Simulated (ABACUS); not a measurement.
# Band-structure run, with input and output: Ag

Ag (Fm-3m, 1 atom in the cell), computed with Kohn-Sham DFT of a periodic cell, r2SCAN, SG15 ONCV 1.2 PBE, no spin polarisation (ABACUS 3.10.1).

The structure derives from an entry of the Crystallography Open Database. It belongs to a series of runs on one base structure; here: bands on the converged density.

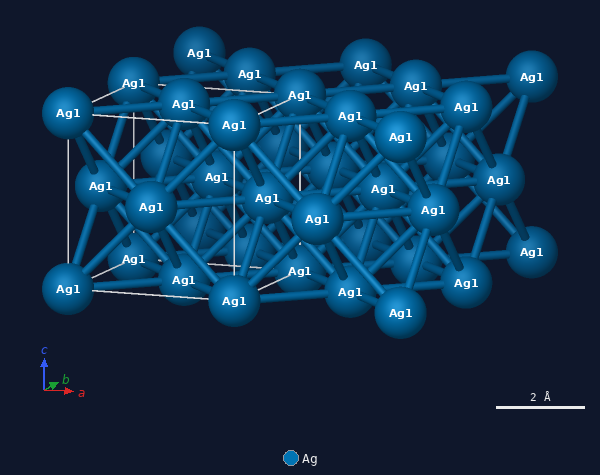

The structure (ball-and-stick view of the cell 4 times as large as that of the calculation, set on its symmetry axes, repeated 2 × 2 × 1, seen slightly off an axis; atoms are numbered from 1 in the order of the input).

The input
```
INPUT_PARAMETERS
suffix              Ag
calculation         nscf
basis_type          lcao
pseudo_dir          ./
orbital_dir         ./
symmetry            -1
dft_functional      MGGA_X_R2SCAN+MGGA_C_R2SCAN
ecutwfc             100.0
pseudo_rcut         10
nspin               1
nbands              20
ks_solver           genelpa
smearing_method     fd
smearing_sigma      0.00367493
scf_thr             1e-07
scf_nmax            100
mixing_type         broyden
mixing_beta         0.7
mixing_tau          1
init_chg            file
out_band            1
```

File STRU
```
ATOMIC_SPECIES
Ag 107.8682 Ag_ONCV_PBE-1.2.upf

NUMERICAL_ORBITAL
Ag_confined-atom_7au_3s2p2d1f.orb

LATTICE_CONSTANT
1.8897261246

LATTICE_VECTORS
-2.0427500000 0.0000000000 2.0427500000
0.0000000000 2.0427500000 2.0427500000
-2.0427500000 2.0427500000 0.0000000000

ATOMIC_POSITIONS
Direct

Ag
0.0
1
0.0000000000 0.0000000000 0.0000000000 1 1 1
```

File KPT
```
K_POINTS
12
Line
0.00000000 0.00000000 0.00000000 10 // G
0.50000000 0.00000000 0.50000000 10 // X
0.50000000 0.25000000 0.75000000 10 // W
0.37500000 0.37500000 0.75000000 10 // K
0.00000000 0.00000000 0.00000000 10 // G
0.50000000 0.50000000 0.50000000 10 // L
0.62500000 0.25000000 0.62500000 10 // U
0.50000000 0.25000000 0.75000000 10 // W
0.50000000 0.50000000 0.50000000 10 // L
0.37500000 0.37500000 0.75000000 1 // K
0.62500000 0.25000000 0.62500000 10 // U
0.50000000 0.00000000 0.50000000 1 // X
```

Run on 4 threads of Intel Xeon (Sapphire Rapids), 16 GiB of memory available, shared host.

Command:
```bash
OMP_NUM_THREADS=1 mpirun -np 4 abacus > log
```

Log
```
ABACUS v3.10.1

               Atomic-orbital Based Ab-initio Computation at UStc

 ------------------------------------------------------------------------------------

 READING GENERAL INFORMATION
                           global_out_dir = OUT.Ag/
                           global_in_card = INPUT
                               pseudo_dir = ./
                              orbital_dir = ./
                                    DSIZE = 4
                                    GSIZE = 1

 READING UNITCELL INFORMATION
                                    ntype = 1
                  lattice constant (Bohr) = 1.88973
              lattice constant (Angstrom) = 1

 READING ATOM TYPE 1
                               atom label = Ag
                      L=0, number of zeta = 3
                      L=1, number of zeta = 2
                      L=2, number of zeta = 2
                      L=3, number of zeta = 1
             number of atom for this type = 1

                        TOTAL ATOM NUMBER = 1
DIRECT COORDINATES
    atom                   x                   y                   z     mag                  vx                  vy                  vz
taud_Ag1            0.0000000000        0.0000000000        0.0000000000  0.0000        0.0000000000        0.0000000000        0.0000000000

                          Volume (Bohr^3) = 115.046
                             Volume (A^3) = 17.0481

 Lattice vectors: (Cartesian coordinate: in unit of a_0)
             -2.04275                  +0            +2.04275
                   +0            +2.04275            +2.04275
             -2.04275            +2.04275                  +0
 Reciprocal vectors: (Cartesian coordinate: in unit of 2 pi/a_0)
            -0.244768           -0.244768           +0.244768
            +0.244768           +0.244768           +0.244768
            -0.244768           +0.244768           -0.244768
 The esolver type has been set to : ksdft_lcao

                PAO radial cut off (Bohr) = 10

 Read in pseudopotential file is Ag_ONCV_PBE-1.2.upf
                     pseudopotential type = NC
          exchange-correlation functional = PBE
                 nonlocal core correction = 0
                        valence electrons = 19
                                     lmax = 2
                           number of zeta = 0
                     number of projectors = 6
                           L of projector = 0
                           L of projector = 0
                           L of projector = 1
                           L of projector = 1
                           L of projector = 2
                           L of projector = 2
 XC functional updated to : MGGA_X_R2SCAN+MGGA_C_R2SCAN
          exchange-correlation functional = MGGA_X_R2SCAN+MGGA_C_R2SCAN
     initial pseudo atomic orbital number = 0

 SETUP THE ELECTRONS NUMBER
            electron number of element Ag = 19
      total electron number of element Ag = 19
            AUTOSET number of electrons:  = 19
                           occupied bands = 10
                                   NLOCAL = 26
                                   NBANDS = 20
                                   NBANDS = 20
                                   NLOCAL = 26

%%%%%%%%%%%%%%%%%%%%%%%%%%%%%%%%%%%%%%%%%%%%%%%%%%%%%%%%%%%%%%%%%%%%%%%%%%%%%%%%%%%%%%%%%%%%%%%%%%%%%%%%%%
 Warning: the number of valence electrons in pseudopotential > 11 for Ag: [Kr] 4d10 5s1
 Pseudopotentials with additional electrons can yield (more) accurate outcomes, but may be less efficient.
 If you're confident that your chosen pseudopotential is appropriate, you can safely ignore this warning.
%%%%%%%%%%%%%%%%%%%%%%%%%%%%%%%%%%%%%%%%%%%%%%%%%%%%%%%%%%%%%%%%%%%%%%%%%%%%%%%%%%%%%%%%%%%%%%%%%%%%%%%%%%

 SETUP THE PLANE WAVE BASIS
 energy cutoff for charge/potential (unit:Ry) = 400
            fft grid for charge/potential = [ 36, 36, 36 ]
                        fft grid division = [ 3, 3, 3 ]
        big fft grid for charge/potential = [ 12, 12, 12 ]
                                     nbxx = 432
                                     nrxx = 11664

 SETUP PLANE WAVES FOR CHARGE/POTENTIAL
                    number of plane waves = 15593
                         number of sticks = 823

 PARALLEL PW FOR CHARGE/POTENTIAL
     PROC   COLUMNS(POT)             PW
        1            206           3899
        2            206           3899
        3            206           3899
        4            205           3896
 --------------- sum -------------------
        4            823          15593
                            number of |g| = 203
                                  max |g| = 36.1266
                                  min |g| = 0.179734

----------- Double Check Mixing Parameters Begin ------------
mixing_type: broyden
mixing_beta: 0.7
mixing_gg0: 1
mixing_gg0_min: 0.1
mixing_ndim: 8
----------- Double Check Mixing Parameters End ------------

 SETUP K-POINTS
                                    nspin = 1
                                   nkstot = 102
K-POINTS DIRECT COORDINATES
 KPOINTS    DIRECT_X    DIRECT_Y    DIRECT_Z  WEIGHT
       1  0.00000000  0.00000000  0.00000000  1.0000
       2  0.05000000  0.00000000  0.05000000  1.0000
       3  0.10000000  0.00000000  0.10000000  1.0000
       4  0.15000000  0.00000000  0.15000000  1.0000
       5  0.20000000  0.00000000  0.20000000  1.0000
       6  0.25000000  0.00000000  0.25000000  1.0000
       7  0.30000000  0.00000000  0.30000000  1.0000
       8  0.35000000  0.00000000  0.35000000  1.0000
       9  0.40000000  0.00000000  0.40000000  1.0000
      10  0.45000000  0.00000000  0.45000000  1.0000
      11  0.50000000  0.00000000  0.50000000  1.0000
      12  0.50000000  0.02500000  0.52500000  1.0000
      13  0.50000000  0.05000000  0.55000000  1.0000
      14  0.50000000  0.07500000  0.57500000  1.0000
      15  0.50000000  0.10000000  0.60000000  1.0000
      16  0.50000000  0.12500000  0.62500000  1.0000
      17  0.50000000  0.15000000  0.65000000  1.0000
      18  0.50000000  0.17500000  0.67500000  1.0000
      19  0.50000000  0.20000000  0.70000000  1.0000
      20  0.50000000  0.22500000  0.72500000  1.0000
      21  0.50000000  0.25000000  0.75000000  1.0000
      22  0.48750000  0.26250000  0.75000000  1.0000
      23  0.47500000  0.27500000  0.75000000  1.0000
      24  0.46250000  0.28750000  0.75000000  1.0000
      25  0.45000000  0.30000000  0.75000000  1.0000
      26  0.43750000  0.31250000  0.75000000  1.0000
      27  0.42500000  0.32500000  0.75000000  1.0000
      28  0.41250000  0.33750000  0.75000000  1.0000
      29  0.40000000  0.35000000  0.75000000  1.0000
      30  0.38750000  0.36250000  0.75000000  1.0000
[... 72 further k points ...]

           k-point number in this process = 102
       minimum distributed K point number = 102

[... K-POINTS CARTESIAN COORDINATES: 102 rows ...]

[... K-POINTS DIRECT COORDINATES: 102 rows ...]

 SETUP PLANE WAVES FOR WAVE FUNCTIONS
     energy cutoff for wavefunc (unit:Ry) = 100
              fft grid for wave functions = [ 36, 36, 36 ]
                    number of plane waves = 2565
                         number of sticks = 253

 PARALLEL PW FOR WAVE FUNCTIONS
     PROC   COLUMNS(POT)             PW
        1             63            641
        2             63            641
        3             63            642
        4             64            641
 --------------- sum -------------------
        4            253           2565

 SET NONLOCAL PSEUDOPOTENTIAL PROJECTORS
 max number of nonlocal projetors among all species is 6

 -------------------------------------------
 NONSELF-CONSISTENT
 -------------------------------------------

 SETUP SEARCHING RADIUS FOR PROGRAM TO SEARCH ADJACENT ATOMS
                  longest orb rcut (Bohr) = 7
   longest nonlocal projector rcut (Bohr) = 2.72
                     search radius (Bohr) = 19.4
              searching radius is (Bohr)) = 19.4
         searching radius unit is (Bohr)) = 1.89
                         PeriodicBoundary = 1
                        Radius(unit:lat0) = 10.3
                                   glayer = [ 6, 6, 6 ]
                             glayer_minus = [ 5, 5, 5 ]

Find the coordinate range of the input atom(unit:lat0).
                                  min_tau = [ -20.4, -20.4, -20.4 ]
                                  max_tau = [ 20.4, 20.4, 20.4 ]
                                BoxNumber = [ 11, 11, 11 ]

 SETUP EXTENDED REAL SPACE GRID FOR GRID INTEGRATION
                          real space grid = [ 36, 36, 36 ]
                 big cell numbers in grid = [ 12, 12, 12 ]
             meshcell numbers in big cell = [ 3, 3, 3 ]
                        extended fft grid = [ 19, 19, 19 ]
                dimension of extened grid = [ 51, 51, 51 ]
                            UnitCellTotal = 125
              Atom number in sub-FFT-grid = 1
    Local orbitals number in sub-FFT-grid = 26
                                ParaV.nnr = 42081
                                 init_chg = file
 try to read charge from file
 Read in the charge density: OUT.Ag//Ag-CHARGE-DENSITY.restart
 try to read kinetic energy density from file
 Read in the kinetic energy density: OUT.Ag//Ag-TAU-DENSITY.restart

 LCAO ALGORITHM --------------- ION=   1  ELEC=   1--------------------------------
[... levels at 102 k points of this process ...]

 Density error is 0.00000000000
----------------------------------------------------------
     Energy           Rydberg                 eV
----------------------------------------------------------
 E_KohnSham     -287.5651705717      -3912.5248661166
 E_KS(sigma->0) -287.5651322352      -3912.5243445223
 E_Harris       -287.5651705717      -3912.5248661166
 E_band         -17.9307134377       -243.9598719574
 E_one_elec     -111.3903697160      -1515.5437304649
 E_Hartree      65.4320081443        890.2481423452
 E_xc           -27.2242005810       -370.4042513968
 E_Ewald        -214.3825317460      -2916.8239834116
 E_entropy(-TS) -0.0000766729        -0.0010431885
 E_descf        0.0000000000         0.0000000000
 E_exx          0.0000000000         0.0000000000
 E_Fermi        1.4821155487         20.1652165568
----------------------------------------------------------

 charge density convergence is achieved
 final etot is -3912.5248661 eV
 EFERMI = 20.165216557 eV

 STATE ENERGY(eV) AND OCCUPATIONS    NSPIN == 1
 1/102 kpoint (Cartesian) = 0.0000 0.0000 0.0000 (479 pws)
       1       -77.0753      0.0196078
       2       -39.5045      0.0196078
       3       -39.5045      0.0196078
       4       -39.5045      0.0196078
       5        9.97349      0.0196078
       6        12.7923      0.0196078
       7        12.7923      0.0196078
       8        12.7923      0.0196078
       9        13.8374      0.0196078
      10        13.8374      0.0196078
      11        35.8245        0.00000
      12        39.2308        0.00000
      13        39.2308        0.00000
      14        39.2308        0.00000
      15        47.1750        0.00000
      16        47.1750        0.00000
      17        47.1750        0.00000
      18        47.9294        0.00000
      19        49.7900        0.00000
      20        49.7900        0.00000

 2/102 kpoint (Cartesian) = -0.024477 0.0000 0.0000 (484 pws)
       1       -77.0747      0.0196078
       2       -39.5085      0.0196078
       3       -39.5060      0.0196078
       4       -39.5060      0.0196078
       5        10.0821      0.0196078
       6        12.7502      0.0196078
       7        12.8312      0.0196078
       8        12.8312      0.0196078
       9        13.7952      0.0196078
      10        13.8552      0.0196078
      11        35.8445        0.00000
      12        38.8817        0.00000
      13        38.8817        0.00000
      14        38.9360        0.00000
      15        46.7669        0.00000
      16        46.7669        0.00000
      17        47.4463        0.00000
      18        47.8839        0.00000
      19        49.2057        0.00000
      20        50.8343        0.00000

 3/102 kpoint (Cartesian) = -0.048954 0.0000 0.0000 (488 pws)
       1       -77.0730      0.0196078
       2       -39.5201      0.0196078
       3       -39.5106      0.0196078
       4       -39.5106      0.0196078
       5        10.3987      0.0196078
       6        12.6294      0.0196078
       7        12.9465      0.0196078
       8        12.9465      0.0196078
       9        13.6817      0.0196078
      10        13.9070      0.0196078
      11        35.9020        0.00000
      12        37.8941        0.00000
      13        37.8941        0.00000
      14        38.2279        0.00000
      15        45.3181        0.00000
      16        46.5755        0.00000
      17        46.5755        0.00000
      18        48.2502        0.00000
      19        50.8164        0.00000
      20        52.8566        0.00000

 4/102 kpoint (Cartesian) = -0.073430 0.0000 0.0000 (491 pws)
       1       -77.0704      0.0196078
       2       -39.5380      0.0196078
       3       -39.5177      0.0196078
       4       -39.5177      0.0196078
       5        10.8850      0.0196078
       6        12.4459      0.0196078
       7        13.1336      0.0196078
       8        13.1336      0.0196078
       9        13.5469      0.0196078
      10        13.9888      0.0196078
      11        35.9907        0.00000
      12        36.4877        0.00000
      13        36.4877        0.00000
      14        37.3713        0.00000
      15        42.1439        0.00000
      16        47.0857        0.00000
      17        47.0857        0.00000
      18        49.5551        0.00000
      19        53.8853        0.00000
      20        55.0996        0.00000

 5/102 kpoint (Cartesian) = -0.097907 0.0000 0.0000 (492 pws)
       1       -77.0671      0.0196078
       2       -39.5605      0.0196078
       3       -39.5267      0.0196078
       4       -39.5267      0.0196078
       5        11.4198      0.0196078
       6        12.2221      0.0196078
       7        13.3836      0.0196078
       8        13.3836      0.0196078
       9        13.5292      0.0196078
      10        14.0936      0.0196078
      11        34.9290        0.00000
      12        34.9290        0.00000
      13        36.1010        0.00000
      14        36.4154        0.00000
      15        39.2111        0.00000
      16        48.2292        0.00000
      17        48.2292        0.00000
      18        51.3061        0.00000
      19        55.6537        0.00000
      20        57.2890        0.00000

 6/102 kpoint (Cartesian) = -0.12238 0.0000 0.0000 (495 pws)
       1       -77.0633      0.0196078
       2       -39.5852      0.0196078
       3       -39.5366      0.0196078
       4       -39.5366      0.0196078
       5        11.7251      0.0196078
       6        11.9830      0.0196078
       7        13.6823      0.0196078
       8        13.6823      0.0196078
       9        13.9268      0.0196078
      10        14.2120      0.0196078
      11        33.4010        0.00000
      12        33.4010        0.00000
      13        34.8542        0.00000
      14        36.2214        0.00000
      15        37.2319        0.00000
      16        49.9019        0.00000
      17        49.9019        0.00000
      18        53.4152        0.00000
      19        54.1643        0.00000
      20        59.2615        0.00000

[... levels at 96 further k points ...]

 --------------------------------------------
 !FINAL_ETOT_IS -3912.524866116596 eV
 --------------------------------------------

 Output bands in file: OUT.Ag/BANDS_1.dat
```

Standard output
```
ABACUS v3.10.1

               Atomic-orbital Based Ab-initio Computation at UStc

 dft_functional readin is: MGGA_X_R2SCAN+MGGA_C_R2SCAN
 dft_functional in pseudopot file is: PBE
 Please make sure this is what you need

%%%%%%%%%%%%%%%%%%%%%%%%%%%%%%%%%%%%%%%%%%%%%%%%%%%%%%%%%%%%%%%%%%%%%%%%%%%%%%%%%%%%%%%%%%%%%%%%%%%%%%%%%
 Warning: the number of valence electrons in pseudopotential > 11 for Ag: [Kr] 4d10 5s1
 Pseudopotentials with additional electrons can yield (more) accurate outcomes, but may be less efficient.
 If you're confident that your chosen pseudopotential is appropriate, you can safely ignore this warning.
%%%%%%%%%%%%%%%%%%%%%%%%%%%%%%%%%%%%%%%%%%%%%%%%%%%%%%%%%%%%%%%%%%%%%%%%%%%%%%%%%%%%%%%%%%%%%%%%%%%%%%%%%

 UNIFORM GRID DIM        : 36 * 36 * 36
 UNIFORM GRID DIM(BIG)   : 12 * 12 * 12
func,idMGGA_X_R2SCAN 497
func,idMGGA_C_R2SCAN 498
 ---------------------------------------------------------
 ---------------------------------------------------------
 SPIN    KPOINTS         PROCESSORS  THREADS     NBASE
 1       102             4           4           26
 ---------------------------------------------------------
 Use Systematically Improvable Atomic bases
 ---------------------------------------------------------
 ELEMENT ORBITALS        NBASE       NATOM       XC
 Ag      3s2p2d1f-7au    26          1
 ---------------------------------------------------------
 Initial plane wave basis and FFT box
 ---------------------------------------------------------
 -------------------------------------------
 NONSELF-CONSISTENT :
 -------------------------------------------
 START CHARGE      : file
 ITER       ETOT/eV          EDIFF/eV         DRHO         DKIN     TIME/s
 GE1     -3.91252487e+03   0.00000000e+00   0.0000e+00   0.0000e+00   0.68
```

Results in brief

| quantity | value |
| --- | --- |
| outcome | converged |
| space group (tolerance 0.01 Å) | Fm-3m (225) |
| electrons treated | 19 |
| Fermi energy of the self-consistent step | 17.738 eV |
| wall time | 1 s (CPU time 3.8 s) |
| peak memory | 0.36 GiB |

Remarks

Points of doubt noted for this run: home made orbitals.
